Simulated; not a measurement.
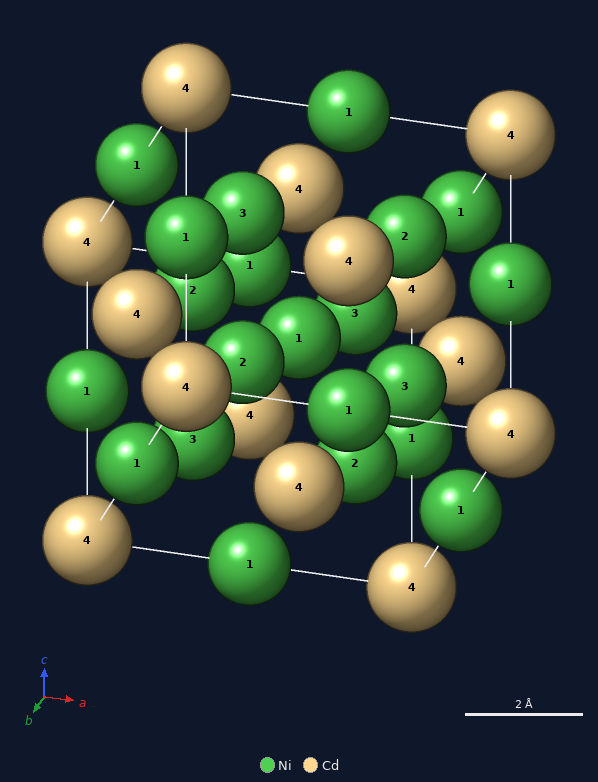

**Figure 1.** The input geometry (spheres-only view of the cell 4 times as large as that of the calculation, set on its symmetry axes, seen at an oblique angle; atoms are numbered from 1 in the order of the input).

**Single-point calculation, with input and output: CdNi3**

System: CdNi3 (4 atoms in the cell).
Method: DFT, PBEsol, plane waves, PAW, spin-polarised.

The structure was made by swapping elements on the sites of another compound; it need not be a known phase. Figures and captions count atoms from 1; the log counts them from 0 in places.

Input file
```yaml
crystal:
  lattice:
    - [0.0, 2.9122321492, 2.9122321492]
    - [2.9122321492, 0.0, 2.9122321492]
    - [2.9122321492, 2.9122321492, 0.0]
  atoms:
    - { symbol: Ni, position: [0.5, 0.5, 0.5], spin: 0.4 }
    - { symbol: Ni, position: [0.25, 0.25, 0.25], spin: 0.18 }
    - { symbol: Ni, position: [0.75, 0.75, 0.75], spin: 0.18 }
    - { symbol: Cd, position: [0.0, 0.0, 0.0] }
basis:
  ecutwfc: 420
  ecutrho_ratio: 12
kpoints:
  mp_grid: { grid: [12, 12, 12] }
hamiltonian:
  xc: pbesol
scf:
  occupations: { method: gaussian, width: 0.1 }
output:
  forces: true
  eigenvalues: true
  stress: true
magnetization:
  spin_polarized: true
```

Launch command:
```bash
dft run input.yaml --threads 1 --pin off --max-ram 2560MiB --backend cpu --events-out ev --progress --plain --runs-dir out
```

The program's output
```
Engine: dft, aarch64-unknown-linux-gnu
Pseudopotentials: kind: paw
Pseudopotential: Ni, paw, valence charge 18, recommended cutoff 420 eV (normal), Ni.paw
Pseudopotential: Cd, paw, valence charge 20, recommended cutoff 420 eV (normal), Cd.paw
Functional definition: PBEsol
  exchange = pbesol_x
  correlation = pbesol_c
Crystal: 4 atoms, lattice volume = 49.398 Å³
Basis set: ecut = 420 eV, 941 PW (Γ), exchange–correlation on 96×96×96 points (8 copies of the dense FFT grid, shifted against one another)
Bands: 45, of which v1, the nominal top of the filled ones, is band 37 counted from 1 (36 counted from 0)
Symmetry: 48 space group operations
Space group: Fm-3m (ITA 225), of the structure as read, at distance tolerance 3.7e-5 Å
Magnetic group: BNS 225.116 (UNI 1618), of the structure as read, at distance tolerance 3.7e-5 Å
k-points: 72 of 1728
Non-local potential: Ni, projectors of the file, l = 0: 3, l = 1: 2, l = 2: 3, l = 3: 1
Non-local potential: Cd, projectors of the file, l = 0: 3, l = 1: 2, l = 2: 2, l = 3: 1
PAW form: soft (Blöchl's): semilocal exchange-correlation on the pseudo side does not see the compensation charge
PAW frozen core: Ni, regenerated for the run's functional, and the local potential with it (the file was generated under x = pbe(κ = 0.804, μ = 0.2195149727645171), c = pbe(β = 0.06672455060314922))
PAW frozen core: Cd, regenerated for the run's functional, and the local potential with it (the file was generated under x = pbe(κ = 0.804, μ = 0.2195149727645171), c = pbe(β = 0.06672455060314922))
PAW one-centre angular grid: Ni, 590 points (default); XC on 64 Gauss nodes
PAW one-centre angular grid: Cd, 590 points (default); XC on 64 Gauss nodes
Initial density: superposition of atomic densities (chi_scale 0.1, normalization cell)
Starting moments: Σ|m| = 0.76 μB on 3 of 4 sites
Initial wavefunctions: pseudopotential atomic-orbital guess
Functional: x = pbesol(κ = 0.804, μ = 0.12345679012345678), c = pbesol(β = 0.046)
SCF iter   1: F=—  HF=-25594.676844 eV  |F-HF|=—  |Δ(HF+E_count)|=         —  Δρ=4.15e-2 (↑3.45e-2 ↓4.15e-2)  dr2=2.66e0  dr2_m=2.05e-1  M=1.089 μB ∫|m|=1.172 μB  β_m=0.30  ethr=3.10e-3  ⟨swp⟩=5.2  Hψ=20084  notcnv=0  defer=77
Mixer restart at iter 1: flushing history
preconditioner: auto → Kerker (q_TF=auto, 2.918 Å⁻¹)  [metal: Δε(μ)=0.006 eV  Ē_g=8.998 eV  σ=0.100 eV  W_gap=0.03  n_scr=14 (ndim 8)  ℏωp=34.2 eV  f_vac=0.000  D(μ)=6.44/eV (n_scr^D=112)]
spin=Collinear: Kerker preconditioning applied to the charge; magnetization (m = ρ↑ − ρ↓) channel mixes plain (no charge-response kernel on spin).
SCF iter   2: F=—  HF=-25595.643276 eV  |F-HF|=—  |Δ(HF+E_count)|=   9.66e-1  Δρ=2.94e-2 (↑2.94e-2 ↓2.32e-2)  dr2=1.88e0  dr2_m=2.86e-2  M=0.908 μB ∫|m|=1.006 μB  β_m=0.50  ethr=3.10e-3  ⟨swp⟩=2.0  Hψ=8378  notcnv=0  defer=300
SCF iter   3: F=—  HF=-25597.569996 eV  |F-HF|=—  |Δ(HF+E_count)|=    1.93e0  Δρ=1.76e-2 (↑1.34e-2 ↓1.76e-2)  dr2=8.17e-1  dr2_m=4.35e-3  M=0.750 μB ∫|m|=0.864 μB  β_m=0.75  ethr=2.54e-3  ⟨swp⟩=2.2  Hψ=10017  notcnv=0  defer=304
SCF iter   4: F=—  HF=-25598.415331 eV  |F-HF|=—  |Δ(HF+E_count)|=   8.45e-1  Δρ=3.51e-2 (↑2.54e-2 ↓3.51e-2)  dr2=1.44e0  dr2_m=1.17e-2  M=0.592 μB ∫|m|=0.702 μB  β_m=0.66  ethr=1.10e-3  ⟨swp⟩=3.0  Hψ=10698  notcnv=0  defer=316
SCF iter   5: F=—  HF=-25598.339841 eV  |F-HF|=—  |Δ(HF+E_count)|=   7.55e-2  Δρ=5.39e-3 (↑5.39e-3 ↓4.62e-3)  dr2=2.43e-2  dr2_m=2.25e-4  M=0.573 μB ∫|m|=0.677 μB  β_m=0.77  ethr=1.10e-3  ⟨swp⟩=3.0  Hψ=10426  notcnv=0  defer=316
SCF iter   6: F=—  HF=-25598.353918 eV  |F-HF|=—  |Δ(HF+E_count)|=   1.41e-2  Δρ=7.53e-3 (↑4.90e-3 ↓7.53e-3)  dr2=4.30e-2  dr2_m=9.02e-4  M=0.593 μB ∫|m|=0.697 μB  β_m=0.77  ethr=3.29e-5  ⟨swp⟩=2.0  Hψ=11278  notcnv=0  defer=331
SCF iter   7: F=—  HF=-25598.353629 eV  |F-HF|=—  |Δ(HF+E_count)|=   2.89e-4  Δρ=4.44e-3 (↑3.48e-3 ↓4.44e-3)  dr2=1.78e-2  dr2_m=3.84e-4  M=0.601 μB ∫|m|=0.707 μB  β_m=0.66  ethr=3.29e-5  ⟨swp⟩=2.0  Hψ=12627  notcnv=0  defer=314
SCF iter   8: F=—  HF=-25598.350168 eV  |F-HF|=—  |Δ(HF+E_count)|=   3.46e-3  Δρ=1.80e-3 (↑9.47e-4 ↓1.80e-3)  dr2=1.82e-3  dr2_m=2.25e-4  M=0.603 μB ∫|m|=0.710 μB  β_m=0.83  ethr=2.41e-5  ⟨swp⟩=2.4  Hψ=8079  notcnv=0  defer=316
SCF iter   9: F=—  HF=-25598.350046 eV  |F-HF|=—  |Δ(HF+E_count)|=   1.21e-4  Δρ=7.36e-4 (↑3.21e-4 ↓7.36e-4)  dr2=2.83e-4  dr2_m=3.19e-5  M=0.608 μB ∫|m|=0.716 μB  β_m=0.92  ethr=2.46e-6  ⟨swp⟩=2.1  Hψ=7812  notcnv=0  defer=319
SCF iter  10: F=—  HF=-25598.350050 eV  |F-HF|=—  |Δ(HF+E_count)|=   3.44e-6  Δρ=1.60e-4 (↑4.93e-5 ↓1.60e-4)  dr2=1.55e-5  dr2_m=1.56e-6  M=0.610 μB ∫|m|=0.719 μB  β_m=0.96  ethr=3.83e-7  ⟨swp⟩=2.0  Hψ=8478  notcnv=0  defer=322
SCF iter  11: F=—  HF=-25598.350050 eV  |F-HF|=—  |Δ(HF+E_count)|=   9.27e-8  Δρ=4.07e-5 (↑3.93e-5 ↓4.07e-5)  dr2=2.26e-6  dr2_m=2.31e-8  M=0.611 μB ∫|m|=0.720 μB  β_m=0.90  ethr=2.09e-8  ⟨swp⟩=2.0  Hψ=8459  notcnv=0  defer=324
SCF iter  12: F=—  HF=-25598.350050 eV  |F-HF|=—  |Δ(HF+E_count)|=   9.34e-8  Δρ=2.33e-5 (↑1.38e-5 ↓2.33e-5)  dr2=4.96e-7  dr2_m=1.12e-8  M=0.611 μB ∫|m|=0.720 μB  β_m=0.95  ethr=3.06e-9  ⟨swp⟩=2.0  Hψ=8384  notcnv=0  defer=324
SCF iter  13: F=—  HF=-25598.350050 eV  |F-HF|=—  |Δ(HF+E_count)|=   6.32e-8  Δρ=1.96e-5 (↑1.23e-5 ↓1.96e-5)  dr2=3.76e-7  dr2_m=7.37e-9  M=0.611 μB ∫|m|=0.720 μB  β_m=0.98  ethr=6.70e-10  ⟨swp⟩=1.0  Hψ=6480  notcnv=0  defer=324
SCF iter  14: F=—  HF=-25598.350050 eV  |F-HF|=—  |Δ(HF+E_count)|=   7.21e-9  Δρ=6.56e-6 (↑2.94e-6 ↓6.56e-6)  dr2=2.22e-8  dr2_m=1.85e-9  M=0.611 μB ∫|m|=0.720 μB  β_m=0.84  ethr=5.08e-10  ⟨swp⟩=2.0  Hψ=8455  notcnv=0  defer=324
SCF iter  15: F=-25598.350050 eV  HF=-25598.350050 eV  |F-HF|=7.73e-9  |Δ(HF+E_count)|=   4.74e-9  Δρ=2.46e-6 (↑1.71e-6 ↓2.46e-6)  dr2=7.98e-9  dr2_m=8.87e-11  M=0.611 μB ∫|m|=0.720 μB  ethr=3.01e-11  ⟨swp⟩=7.6  Hψ=26501  notcnv=0
SCF 1 converged in 15 iterations: F = -25598.350050 eV  dr2 = 7.98e-9
  greatest PAW one-centre occupation: 1.001 electrons in one spin orbital (limit 2), on the Ni atom at site 2 (counted from 0), in its partial waves of l = 1
```

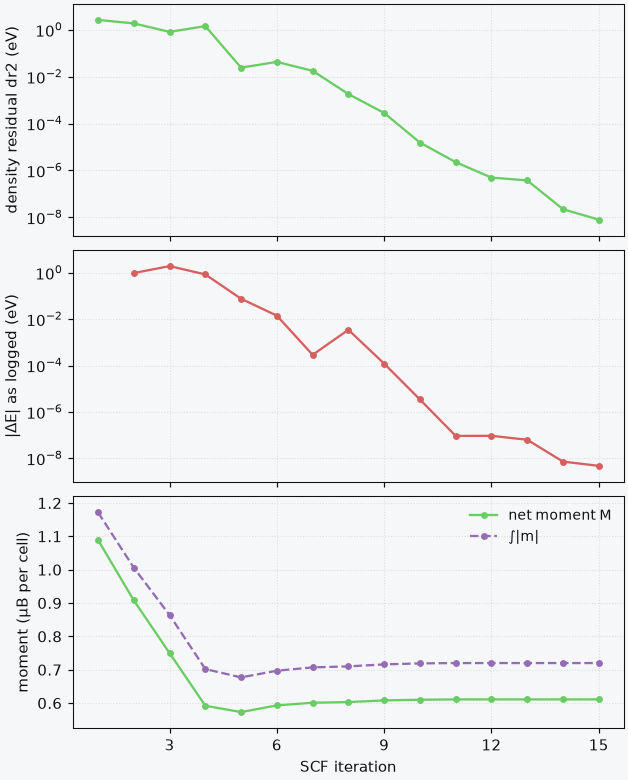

**Figure 2.** Convergence of the self-consistent field: density residual dr2, size of the energy change and magnetic moment against the SCF iteration. The residual falls almost steadily, with no more than small rises. The net moment goes from 1.1 to 0.6 μB per cell.

```
SCF converged after 15 iterations
Magnetization: 0.6106 μB (37.3053 up, 36.6947 down)
Absolute magnetization: 0.7211 μB (∫|ρ↑−ρ↓|, with the PAW one-centre terms)
Spin contamination: 0.0091 ħ² per cell (⟨S²⟩ above its minimum at these occupations)
Per-site moments (μB) at R_I (Å): [(0.33881217651702156, 1.0403526469565434), (0.15898271130694325, 1.0403526469565434), (0.15898271130694328, 1.0403526469565432), (-0.0030524957034734697, 1.0403526469565432)]
Free energy (F): -25598.350050 eV
Harris-Foulkes:  -25598.350050 eV  (|F-HF|=7.73e-9)
Internal energy: -25598.325289 eV  (E = F + TS)
E sigma→0 (E₀):  -25598.337669 eV
Entropy (-TS):   -0.024761 eV (-6.190 meV/atom)
Fermi energy:    18.045172 eV
--- Per-component energies (eV) ---
  E_band       = -1140.200838
  E_kinetic    = 1358.805873
  E_local      = -12915.418860  (includes V_loc(G=0)·N_el)
  E_nonlocal   = 1957.430330
  E_hartree    = 5567.992111
  E_xc         = -429.755897
  E_vxc        = -550.233847  (∫ρ·V_xc dr)
  E_paw        = -8807.519758  (= ΣΔE_a)
  E_vpaw       = -2126.762289  (= ΣTr[D̂ρ^β])
  E_aug_tail   = 0.000047  (compensation charges beyond the density's cutoff)
  E_ewald      = -12330.792961
  E_core_change = 0.933826  (= ΣΔE_core)
  E_smearing   = -0.024761  (= −TS)
  E_closure    = 0.000000  (closes the sum)
  Σ components = -25598.350050   (vs F -25598.350050, Δ=0.00e0)
--- Forces (eV/Å), atoms counted from 1 ---
  atom   1  Ni     0.00000000    -0.00000000     0.00000000
  atom   2  Ni     0.00000000    -0.00000000    -0.00000000
  atom   3  Ni     0.00000000    -0.00000000     0.00000000
  atom   4  Cd    -0.00000000     0.00000000     0.00000000
  max |Σ_I F_I| component: 1.85e-17 eV/Å
--- Stress (GPa, compression-positive) ---
        0.088780       0.000000      -0.000000
       -0.000000       0.088780       0.000000
       -0.000000      -0.000000       0.088780
  P = ⅓ Tr σ = 0.0888 GPa (0.888 kbar)
--- Band table (eV; the first three rows and the last of 144) ---
  k-point 0 ↑: bands = ["-84.5055", "-84.3770", "-84.3729", "-84.1375", "-45.2350", "-45.2350", "-45.2350", "-45.0600", "-45.0600", "-45.0600", "-44.9424", "-44.9424", "-44.9424", "-44.9018", "-44.9018", "-44.9018", "8.8269", "9.4341", "9.4341", "9.4341", "9.5628", "9.5628", "15.3193", "15.3193", "15.3193", "15.6797", "15.6797", "15.9517", "15.9517", "15.9517", "17.5344", "17.5344", "17.6476", "17.6476", "17.6476", "17.6633", "17.6633", "25.0728", "25.0728", "25.0728", "25.1794", "25.1794", "25.1794", "25.8467", "26.0080"]
  k-point 1 ↑: bands = ["-84.5054", "-84.3769", "-84.3730", "-84.1376", "-45.2353", "-45.2353", "-45.2350", "-45.0604", "-45.0604", "-45.0602", "-44.9413", "-44.9413", "-44.9391", "-44.9051", "-44.9022", "-44.9022", "8.9270", "9.4315", "9.4407", "9.4407", "9.5696", "9.5696", "15.2722", "15.2908", "15.2908", "15.7362", "15.7362", "15.9447", "15.9447", "15.9645", "17.5241", "17.5241", "17.5363", "17.5778", "17.5778", "17.6973", "17.6973", "23.2498", "24.3991", "24.3991", "25.3428", "26.0097", "26.0097", "26.0816", "26.0816"]
  k-point 2 ↑: bands = ["-84.5052", "-84.3766", "-84.3731", "-84.1379", "-45.2362", "-45.2362", "-45.2349", "-45.0613", "-45.0613", "-45.0596", "-44.9383", "-44.9383", "-44.9314", "-44.9136", "-44.9035", "-44.9035", "9.1859", "9.4559", "9.4559", "9.4655", "9.5913", "9.5913", "15.1232", "15.2497", "15.2497", "15.8000", "15.8000", "15.9774", "15.9831", "15.9831", "17.2470", "17.4448", "17.4448", "17.5201", "17.5201", "17.7026", "17.7026", "21.5167", "23.8551", "23.8551", "25.1390", "25.6289", "25.6289", "25.9573", "27.0473"]
  k-point 71 ↓: bands = ["-84.1789", "-84.1789", "-84.1388", "-84.0948", "-45.2364", "-45.2300", "-45.2300", "-44.7764", "-44.7484", "-44.7484", "-44.7393", "-44.7329", "-44.7328", "-44.6369", "-44.6369", "-44.6279", "9.3823", "9.3823", "9.4278", "9.6481", "9.7466", "13.1659", "14.3186", "14.3186", "15.1280", "16.0794", "16.0794", "16.1209", "16.1479", "16.7727", "16.7727", "17.1394", "17.4444", "17.8426", "17.8426", "17.9258", "17.9679", "18.1468", "18.3524", "18.3524", "26.7530", "26.8412", "26.8412", "26.8626", "33.5777"]
```

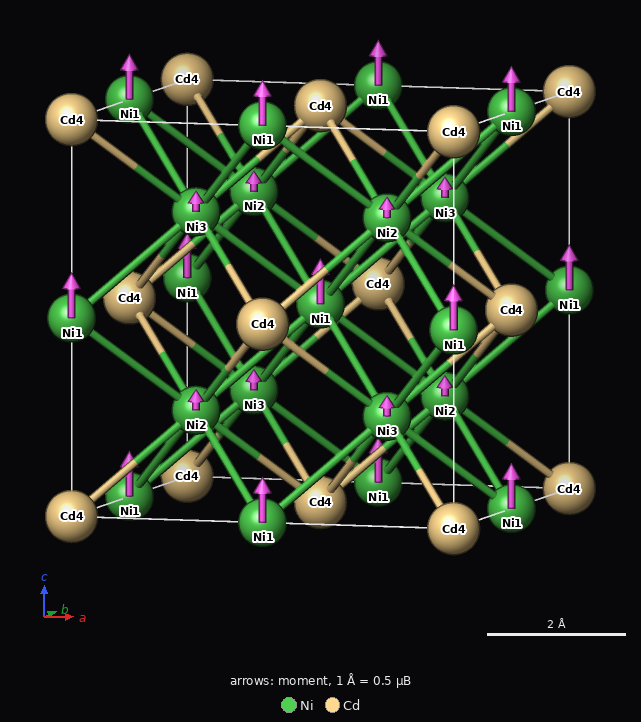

**Figure 3.** Magnetic moments of the sites as pink arrows (ball-and-stick view of the cell 4 times as large as that of the calculation, set on its symmetry axes, seen slightly off an axis; atoms are numbered from 1 in the order of the input); small moments hardly show. The run is collinear, so the axis drawn is arbitrary. Site moments: Ni1 (0.34 μB); Ni2, Ni3 (0.16 μB). They are counted near the atoms and needn't add up to the moment of the cell.

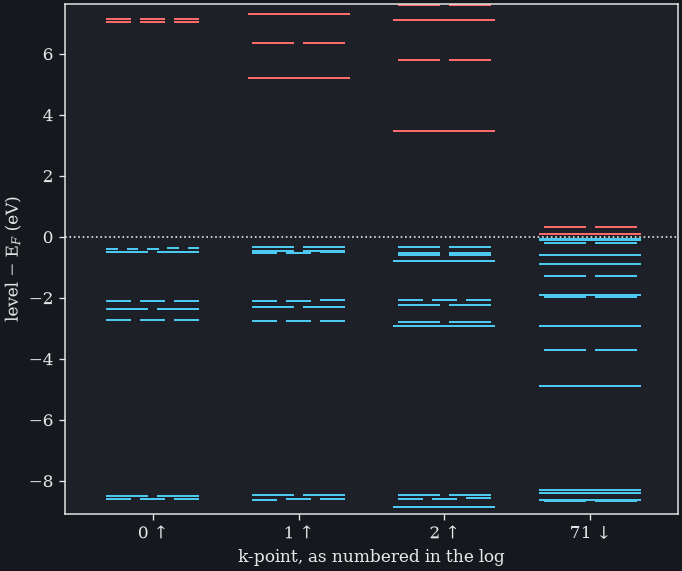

**Figure 4.** Kohn–Sham levels near the Fermi level (dotted) at the few k-points that the log prints; levels within 0.02 eV of each other stand side by side. The system is metallic on the full mesh.

Summary

| quantity | value |
| --- | --- |
| outcome | converged |
| space group (tolerance 0.01 Å) | Fm-3m (225) |
| electrons treated | 74 |
| free energy | −25598.3500 eV |
| Fermi energy | 18.045 eV |
| gap on the k-point mesh | none (metallic) |
| net moment of the cell | 0.61 μB |
| integrated absolute moment | 0.72 μB |
| pressure | 0.09 GPa |
| largest force (length of the vector) | under 0.001 eV/Å |
| hardware | 1 thread of Arm Neoverse V1, 24 GiB of memory available, shared host |
| wall time | 32 s |
| peak memory | 0.66 GiB |

Remarks

Settings chosen away from the usual ones: basis.ecutrho_ratio set to 12.
